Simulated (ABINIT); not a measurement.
# ZnSe (Stilleite): a self-consistent loop beyond G0W0, cycle by cycle, part 3 of 3

How far does self-consistency move the gap of ZnSe (Stilleite)?

ABINIT 10.8.3; LDA and many-body steps on it, plane waves. Known limits of the many-body steps: not at the basis limit; no spin-orbit coupling; coarse k mesh.

So far. Step 11 (QSGW, cycle 3): Against the cycle before, the gap moves by +0.076 eV.

## Step 14: QSGW, cycle 4

This step: QSGW on LDA, plane waves, norm-conserving pseudopotentials.

Contents of run.abi:

```
acell 3*1.0 Angstrom
rprim 
  -0.000000000000 2.833800000000 2.833800000000
  2.833800000000 -0.000000000000 2.833800000000
  2.833800000000 2.833800000000 0.000000000000
ntypat 2
znucl 30 34
natom 2
typat 1 2
xred 
  0.000000000000 0.000000000000 0.000000000000
  0.250000000000 0.250000000000 0.250000000000
pp_dirpath "pseudos"
pseudos "Zn.upf, Se.upf"
ecut 48
ngkpt 4 4 4
nshiftk 1
shiftk 0 0 0
kptopt 1
chksymbreak 0
istwfk *1
occopt 1
irdwfk 1
optdriver 4
nband 107
gwcalctyp 28
ecutsigx 48
symsigma 0
nkptgw 8
kptgw 
  0.0000000000 0.0000000000 0.0000000000
  0.2500000000 0.0000000000 0.0000000000
  0.5000000000 0.0000000000 0.0000000000
  0.2500000000 0.2500000000 0.0000000000
  0.5000000000 0.2500000000 0.0000000000
  -0.2500000000 0.2500000000 0.0000000000
  0.5000000000 0.5000000000 0.0000000000
  -0.2500000000 0.5000000000 0.2500000000
bdgw 
  15 32
  15 32
  15 32
  15 32
  15 32
  15 32
  15 32
  15 32
ecuteps 6.1
irdscr 1
ppmodel 1
irdqps 1
rhoqpmix 0.3
indata_prefix "in"
outdata_prefix "out"
tmpdata_prefix "tmp"
```

Started as:

```
OMP_NUM_THREADS=1 mpirun -n 4 abinit run.abi > log
```

Numbers of over 12 decimals in the logs are rounded to 6 here.

What it wrote:

```text
.Version 10.8.3 of ABINIT. v10.8.2 released Aug 2026.

 Symmetries : space group F-4 3 m (#216); Bravais cF (face-center cubic)
[... echo of the input left out ...]
== DATASET  1 ==================================================================
-   mpi_nproc: 4, omp_nthreads: 1 (-1 if OMP is not activated)

--- !DatasetInfo
iteration_state: {dtset: 1, }
dimensions: {natom: 2, nkpt: 8, mband: 107, nsppol: 1, nspinor: 1, nspden: 1, mpw: 4910, }
cutoff_energies: {ecut:  48.0, pawecutdg:  -1.0, }
[...]
.  kptgw no:  3; Maximum DeltaE = (   0.039  -0.011) for band index: 14
[...]
.  kptgw no:  7; Maximum DeltaE = (  -0.007   0.000) for band index: 18
.  kptgw no:  8; Maximum DeltaE = (   0.077  -0.010) for band index: 14

== END DATASET(S) ==============================================================
================================================================================

 -outvars: echo values of variables after computation  --------
           etotal      0.0000000000E+00
            nband         107
             nkpt           8
          spgroup         216
 [... the other variables as echoed above ...]

 Calculation completed.
```

Wall time 6.1 min (4 MPI ranks of Arm Neoverse V1, shared host); peak memory 1.9 GiB; 24 min of CPU time.

This step gave:

- quasiparticle gap on the mesh: 2.473 eV
- gap of the density functional on the mesh: 1.028 eV
- k of the valence top: 0, 0, 0
- k of the conduction bottom: 0, 0, 0
- least direct quasiparticle gap on the computed points: 2.473 eV

Against the cycle before, the gap moves by +0.023 eV.

## Step 15: Screening, 4×4×4 mesh, 107 bands, screening to 166 eV

This step: RPA screening on LDA, plane waves, norm-conserving pseudopotentials.

Contents of run.abi:

```
acell 3*1.0 Angstrom
rprim 
  -0.000000000000 2.833800000000 2.833800000000
  2.833800000000 -0.000000000000 2.833800000000
  2.833800000000 2.833800000000 0.000000000000
ntypat 2
znucl 30 34
natom 2
typat 1 2
xred 
  0.000000000000 0.000000000000 0.000000000000
  0.250000000000 0.250000000000 0.250000000000
pp_dirpath "pseudos"
pseudos "Zn.upf, Se.upf"
ecut 48
ngkpt 4 4 4
nshiftk 1
shiftk 0 0 0
kptopt 1
chksymbreak 0
istwfk *1
occopt 1
irdwfk 1
optdriver 3
nband 107
ecuteps 6.1
inclvkb 2
awtr 1
symchi 1
gwcalctyp 28
mbpt_sciss 1.449 eV
nqptdm 1
qptdm 
  0 0 0
indata_prefix "in"
outdata_prefix "out"
tmpdata_prefix "tmp"
```

What it wrote:

```text
.Version 10.8.3 of ABINIT. v10.8.2 released Aug 2026.

 Symmetries : space group F-4 3 m (#216); Bravais cF (face-center cubic)
[... echo of the input left out ...]
== DATASET  1 ==================================================================
-   mpi_nproc: 4, omp_nthreads: 1 (-1 if OMP is not activated)

--- !DatasetInfo
iteration_state: {dtset: 1, }
dimensions: {natom: 2, nkpt: 8, mband: 107, nsppol: 1, nspinor: 1, nspden: 1, mpw: 4910, }
cutoff_energies: {ecut:  48.0, pawecutdg:  -1.0, }
[...]
[... chi0 elements left out ...]
 For q-point:  0.000010 0.000020 0.000030
  dielectric constant =  11.4768
  dielectric constant without local fields =  12.1536

  Average fulfillment of the sum rule on Im[epsilon] for q-point    1 :     35.29  [%]
[... wings left out ...]
== END DATASET(S) ==============================================================
================================================================================

 -outvars: echo values of variables after computation  --------
           etotal      0.0000000000E+00
            nband         107
             nkpt           8
          spgroup         216
 [... the other variables as echoed above ...]

 Calculation completed.
```

It took 11 s on 4 MPI ranks; peak memory 1 GiB.

This step gave:

* ε∞ with local fields, on this mesh, along the program's q direction: 11.48
* the same without local fields: 12.15
* plasma frequency: 36.51 eV
* plane waves in the screening matrix: 229

This screening uses the functional's bands under a rigid shift, the mean opening of the cycle before.

## Step 16: Screening, 4×4×4 mesh, 107 bands, screening to 166 eV

This step: RPA screening on LDA from quasiparticle energies and orbitals, plane waves, norm-conserving pseudopotentials.

run.abi, as its differences from that of step 15:

```diff
@@ -29,7 +29,13 @@
 symchi 1
+irdqps 1
 gwcalctyp 28
-mbpt_sciss 1.449 eV
-nqptdm 1
+nqptdm 7
 qptdm 
-  0 0 0
+  0.2500000000 0.0000000000 0.0000000000
+  0.5000000000 0.0000000000 0.0000000000
+  0.2500000000 0.2500000000 0.0000000000
+  0.5000000000 0.2500000000 0.0000000000
+  -0.2500000000 0.2500000000 0.0000000000
+  0.5000000000 0.5000000000 0.0000000000
+  -0.2500000000 0.5000000000 0.2500000000
 indata_prefix "in"
```

Contents of mrgscr.stdin:

```
2
merged
q0_SCR
out_SCR
1
```

Started as:

```
OMP_NUM_THREADS=1 mpirun -n 4 abinit run.abi > log; mrgscr < mrgscr.stdin
```

What it wrote:

```text
.Version 10.8.3 of ABINIT. v10.8.2 released Aug 2026.

 Symmetries : space group F-4 3 m (#216); Bravais cF (face-center cubic)
[... echo of the input left out ...]
== DATASET  1 ==================================================================
-   mpi_nproc: 4, omp_nthreads: 1 (-1 if OMP is not activated)

--- !DatasetInfo
iteration_state: {dtset: 1, }
dimensions: {natom: 2, nkpt: 8, mband: 107, nsppol: 1, nspinor: 1, nspden: 1, mpw: 4910, }
cutoff_energies: {ecut:  48.0, pawecutdg:  -1.0, }
[...]
q-point number  1        q = ( 0.250000, 0.000000, 0.000000) [r.l.u.]
--------------------------------------------------------------------------------
[... chi0 elements left out ...]
  Average fulfillment of the sum rule on Im[epsilon] for q-point    2 :     43.62  [%]

--------------------------------------------------------------------------------
  q-point number  2        q = ( 0.500000, 0.000000, 0.000000) [r.l.u.]
--------------------------------------------------------------------------------
[... chi0 elements left out ...]
  Average fulfillment of the sum rule on Im[epsilon] for q-point    3 :     39.84  [%]

 [... 5 further q-points ...]
```

The job ended after 44 s (4 MPI ranks; peak memory 1.1 GiB; 2.9 min of CPU time).

This step gave:

```yaml
plasma_frequency: 36.51 eV
plane_waves_in_the_screening_matrix: 229
```

This screening reads the quasiparticle levels of the cycle before.

## Step 17: QSGW, cycle 5

This step: QSGW on LDA, plane waves, norm-conserving pseudopotentials.

run.abi, as its differences from that of step 16:

```diff
@@ -23,12 +23,10 @@
 irdwfk 1
-optdriver 3
+optdriver 4
 nband 107
-ecuteps 6.1
-inclvkb 2
-awtr 1
-symchi 1
-irdqps 1
 gwcalctyp 28
-nqptdm 7
-qptdm 
+ecutsigx 48
+symsigma 0
+nkptgw 8
+kptgw 
+  0.0000000000 0.0000000000 0.0000000000
   0.2500000000 0.0000000000 0.0000000000
@@ -40,2 +38,16 @@
   -0.2500000000 0.5000000000 0.2500000000
+bdgw 
+  15 32
+  15 32
+  15 32
+  15 32
+  15 32
+  15 32
+  15 32
+  15 32
+ecuteps 6.1
+irdscr 1
+ppmodel 1
+irdqps 1
+rhoqpmix 0.3
 indata_prefix "in"
```

Started as:

```
OMP_NUM_THREADS=1 mpirun -n 4 abinit run.abi > log
```

What it wrote:

```text
.Version 10.8.3 of ABINIT. v10.8.2 released Aug 2026.

 Symmetries : space group F-4 3 m (#216); Bravais cF (face-center cubic)
[... echo of the input left out ...]
== DATASET  1 ==================================================================
-   mpi_nproc: 4, omp_nthreads: 1 (-1 if OMP is not activated)

--- !DatasetInfo
iteration_state: {dtset: 1, }
dimensions: {natom: 2, nkpt: 8, mband: 107, nsppol: 1, nspinor: 1, nspden: 1, mpw: 4910, }
cutoff_energies: {ecut:  48.0, pawecutdg:  -1.0, }
[...]
.  kptgw no:  3; Maximum DeltaE = (   0.007   0.000) for band index: 16
[...]
.  kptgw no:  7; Maximum DeltaE = (   0.007   0.000) for band index: 18
.  kptgw no:  8; Maximum DeltaE = (  -0.019  -0.005) for band index: 14

== END DATASET(S) ==============================================================
================================================================================

 -outvars: echo values of variables after computation  --------
           etotal      0.0000000000E+00
            nband         107
             nkpt           8
          spgroup         216
 [... the other variables as echoed above ...]

 Calculation completed.
```

Elapsed: 5.9 min, on 4 MPI ranks; peak memory 1.9 GiB; 24 min of CPU time.

This step gave:

```
quasiparticle gap on the mesh                         : 2.471 eV
gap of the density functional on the mesh             : 1.028 eV
k of the valence top                                  : 0, 0, 0
k of the conduction bottom                            : 0, 0, 0
least direct quasiparticle gap on the computed points : 2.471 eV
```

Against the cycle before, the gap moves by −0.002 eV.

## Step 18: Side by side

Times are wall times on 4 MPI ranks of Arm Neoverse V1, shared host. The host was busy with other work, so they are no guide to cost. A run's time includes the screening step that it read.

| run | mesh | bands | screening cutoff (eV) | DFT gap (eV) | gap on the mesh (eV) | direct (eV) | ε∞ used | time |
| --- | --- | --- | --- | --- | --- | --- | --- | --- |
| G0W0 | 4×4×4 | 107 | 166 | 1.028 | 1.989 | 1.989 | 19.53 | 85 s |
| QSGW, cycle 1 | 4×4×4 | 107 | 166 | 1.028 | 2.192 | 2.192 | 19.53 | 7.7 min |
| QSGW, cycle 2 | 4×4×4 | 107 | 166 | 1.028 | 2.374 | 2.374 | 12.32 | 7.5 min |
| QSGW, cycle 3 | 4×4×4 | 107 | 166 | 1.028 | 2.450 | 2.450 | 11.74 | 7.2 min |
| QSGW, cycle 4 | 4×4×4 | 107 | 166 | 1.028 | 2.473 | 2.473 | 11.54 | 7.1 min |
| QSGW, cycle 5 | 4×4×4 | 107 | 166 | 1.028 | 2.471 | 2.471 | 11.48 | 6.8 min |

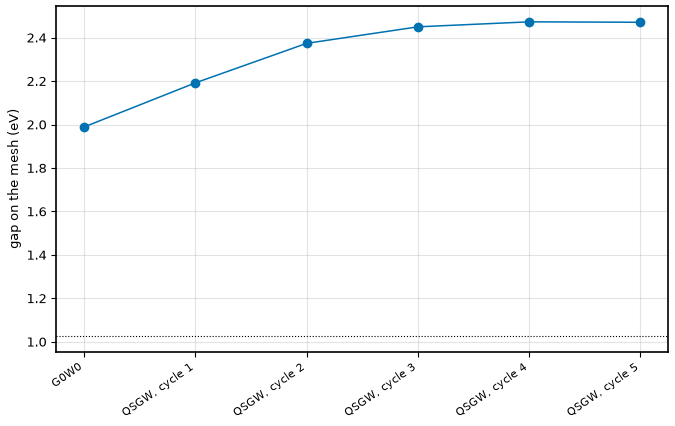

The gap through the cycles; the dotted line is the starting gap.

## Step 19: Summary of results

| Item | Value |
| --- | --- |
| G0W0 | 1.989 eV |
| QSGW, cycle 1 | 2.192 eV |
| QSGW, cycle 2 | 2.374 eV |
| QSGW, cycle 3 | 2.450 eV |
| QSGW, cycle 4 | 2.473 eV |
| QSGW, cycle 5 | 2.471 eV |
| known limits | not at the basis limit; no spin-orbit coupling; coarse k mesh |

**Reading.** Only the bands that the input lists are updated; the others, empty or deep, keep the functional's energies or take a rigid shift. QSGW ends at 2.47 eV, +0.48 eV from G0W0, after 5 cycles that took 35 min beside the first screening; the last moved the gap by 0.002 eV. Against experiment, by QSGW, cycle 5: the direct gap of 2.47 eV lies −0.22 eV from the measured 2.695 ± 0.003 eV (exciton, 300 K, 2023). An exciton line or allowed optical edge lies below the quasiparticle gap by the binding energy; a forbidden edge can push the onset above it. These are gaps on the mesh, at modest bands and cutoff. The calculation has static nuclei and no excitons; a measured gap holds zero-point and thermal motion, which mostly lowers it. Bands and cutoff are finite, so the gap is not at the basis limit. The miss can reach some tenths of an eV and take either sign; the mesh is an error of its own. The 4×4×4 mesh is coarse for this cell, which bears on the long-range parts of exchange and screening. In the updated screening the q = 0 part is built from Kohn-Sham bands under a rigid shift, the other q from the quasiparticle levels. The many-body steps are scalar-relativistic: spin-orbit coupling is not in them.

[Paths, hosts, dates, memory and timing lines, banners, echoed tables and standing remarks are left out of the program output.]

[Logs are printed without paths, hosts, clocks, repeated set-up lines and the standing remarks that a program may print on its own settings, such as how far it seeks lower states.]

[Runs of the session that timed out or met a known fault of the program may be left out.]

[Hosts, paths, dates, database ids (printed as entryN), source tags and the programs' standing remarks are cut or masked in the printed files.]

[G0W0 gaps are taken among the corrected bands and points alone; a level outside them can change the order at an edge.]

[Where the unnamed code stands beside ABINIT at settings called matched, ABINIT's density can come from a denser mesh and the files from another edition; pairs whose starting gaps differed by over 0.03 eV were left out, so agreement reads better than it is.]
